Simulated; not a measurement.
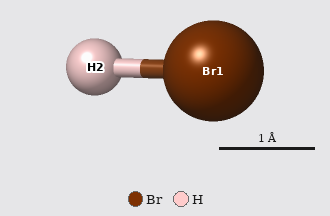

*The structure as given in the input (ball-and-stick view, seen at a tilt; atoms are numbered from 1 in the order of the input).*

Bond lengths as drawn: Br–H 1.44 Å.

# Geometry relaxation of HBr

The run: geometry relaxation of HBr. Method and program: RKS PBE0-D4/def2-TZVP.

Figures and captions count atoms from 1; the log counts them from 0 in places.

**Input file**
```yaml
crystal:
  periodic: [false, false, false]
  atoms:
    - {symbol: Br, position_ang: [-1.143739, -0.579171, -1.443396]}
    - {symbol: H, position_ang: [-1.013303, -0.324139, -0.031591]}
basis:
  gaussian: {orbitals: def2-TZVP}
hamiltonian: {xc: pbe0, dispersion: d4}
relax: {f_tol: 0.005, max_steps: 200}
```

Hardware: 2 threads of Intel Xeon @ 2.90GHz, 163 GiB of memory available, shared host.

Launched with:
```bash
dft run in.yaml --threads 2 --pin off --events-out ev --progress --plain --max-ram 4352MiB
```

**Log**
```
Functional definition: PBE0
  name "PBE0"
  cite "Adamo & Barone, J. Chem. Phys. 110, 6158 (1999) doi:10.1063/1.478522"
  cite "Perdew, Burke & Ernzerhof, Phys. Rev. Lett. 77, 3865 (1996) doi:10.1103/PhysRevLett.77.3865"
  parent pbe
  parameter a = 0.25
  parameter kappa = 0.804
  parameter beta = 0.06672455060314922
  exchange = (1 - a)*pbe_x(kappa = kappa, mu = beta*pi^2/3) + a*exact_x
  correlation = pbe_c(beta = beta)
457 factors; their error is unknown
mean field evaluation 1: about -70054.0228 eV, gradient 6.5e0 eV
mean field evaluation 2: about -70054.0877 eV, gradient 3.7e0 eV
mean field evaluation 4: about -70054.1274 eV, gradient 6.9e-2 eV
mean field evaluation 8: about -70054.5677 eV, gradient 2.4e-3 eV
mean field -70054.56772542 eV, -2574.4578792176 hartree, gradient 1.3e-5 eV, S^2 0.000000; 0 other end points of the search recorded, 0 dependent functions left out
the calculation of the forces begins
reference -70054.56774271 eV, -2574.4578798532 hartree; 18, 18 occupied and 36, 36 virtual orbitals, 457 factors
relax step   1: F+E_penalty+E_count = -70054.57325135 eV  Δ(F+E_penalty+E_count) = +0.000e0 eV  max|allowed force component| = 4.861e-1 eV/Å  Δτ_max = 0.0000 Å  (24 SCF iters, accepted)
these checks for a lower state are left out or cut short: starts, cluster_reference, orbital_swaps, neighbouring_geometries, increment
457 factors; their error is unknown
mean field evaluation 16: about -70054.1321 eV, gradient 1.0e-3 eV
mean field -70054.57265294 eV, -2574.4580603007 hartree, gradient 9.2e-6 eV, S^2 0.000000; 0 other end points of the search recorded, 0 dependent functions left out
the calculation of the forces begins
reference -70054.57267022 eV, -2574.4580609357 hartree; 18, 18 occupied and 36, 36 virtual orbitals, 457 factors
relax step   2: F+E_penalty+E_count = -70054.57817330 eV  Δ(F+E_penalty+E_count) = -4.922e-3 eV  max|allowed force component| = 7.966e-2 eV/Å  Δτ_max = 0.0084 Å  (28 SCF iters, accepted)
these checks for a lower state are left out or cut short: starts, cluster_reference, orbital_swaps, neighbouring_geometries, increment
457 factors; their error is unknown
mean field -70054.57278214 eV, -2574.4580650488 hartree, gradient 9.1e-6 eV, S^2 0.000000; 0 other end points of the search recorded, 0 dependent functions left out
the calculation of the forces begins
reference -70054.57279942 eV, -2574.4580656836 hartree; 18, 18 occupied and 36, 36 virtual orbitals, 457 factors
relax step   3: F+E_penalty+E_count = -70054.57830144 eV  Δ(F+E_penalty+E_count) = -1.281e-4 eV  max|allowed force component| = 1.337e-3 eV/Å  Δτ_max = 0.0016 Å  (29 SCF iters, accepted)
457 factors; their error is unknown
mean field evaluation 32: about -70054.1322 eV, gradient 1.2e-4 eV
```

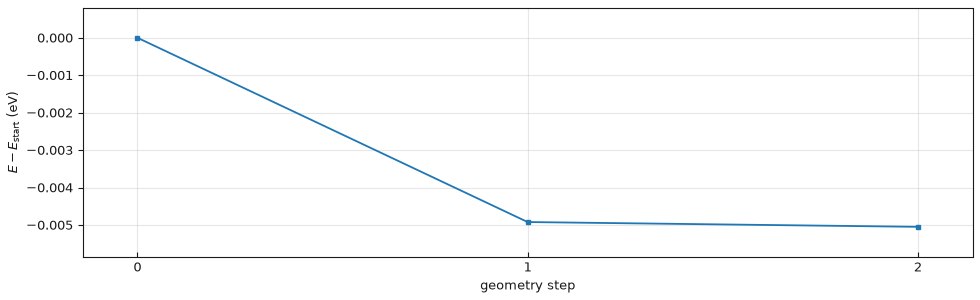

*Progress of the relaxation, step by step (the first geometry is step 0 here and step 1 in the log).*

The energy falls by 0.005 eV in 2 geometry steps. Largest force component: 0.49 eV/Å at the start, 0.0013 eV/Å at the end. The largest moves after the best rigid fit, 0.010 Å, are those of Br1 and H2. Largest moves by element: H 0.010 Å, Br 0.010 Å. Among the contacts that change: Br1–H2 1.441 → 1.420 Å. (Atoms are counted from 1 in the order of the input.)

```
mean field -70054.57278214 eV, -2574.4580650488 hartree, gradient 9.1e-6 eV, S^2 0.000000; 1 other end points of the search recorded, 0 dependent functions left out
the calculation of the forces begins
reference -70054.57279942 eV, -2574.4580656836 hartree; 18, 18 occupied and 36, 36 virtual orbitals, 457 factors
Total energy: -70054.57831872 eV, -2574.4582685143 hartree
Atom 0 at    -1.142830    -0.577394    -1.433558 Å, force    -0.000124    -0.000241    -0.001337 eV/Å
Atom 1 at    -1.014212    -0.325916    -0.041429 Å, force     0.000124     0.000241     0.001337 eV/Å
Dipole moment:     0.017958     0.035112     0.194373 e Å
```

**Trajectory as extended XYZ (Å, eV, eV/Å), 3 frames, from step=1 to step=3**
```
2
Properties=species:S:1:pos:R:3:forces:R:3 step=1 energy=-70054.57325
Br   -1.1437   -0.5792   -1.4434    0.0449   0.0878   0.4861
H    -1.0133   -0.3241   -0.0316   -0.0449  -0.0878  -0.4861
2
Properties=species:S:1:pos:R:3:forces:R:3 step=2 energy=-70054.57817
Br   -1.1430   -0.5777   -1.4351    0.0074   0.0144   0.0797
H    -1.0141   -0.3256   -0.0399   -0.0074  -0.0144  -0.0797
2
Properties=species:S:1:pos:R:3:forces:R:3 step=3 energy=-70054.57830
Br   -1.1428   -0.5774   -1.4336   -0.0001  -0.0002  -0.0013
H    -1.0142   -0.3259   -0.0414    0.0001   0.0002   0.0013
```

**Summary**

| quantity | value |
| --- | --- |
| outcome | converged |
| total energy | −70054.5783 eV |
| mean-field energy | −70054.5728 eV |
| dispersion energy | −0.0055 eV |
| SCF solution under orbital rotations | stable |
| largest force (length of the vector) at the end | 0.001 eV/Å |
| dipole moment | 0.95 D |
| wall time | 1.4 s (CPU time 2.4 s) |
| peak memory | 0.37 GiB |
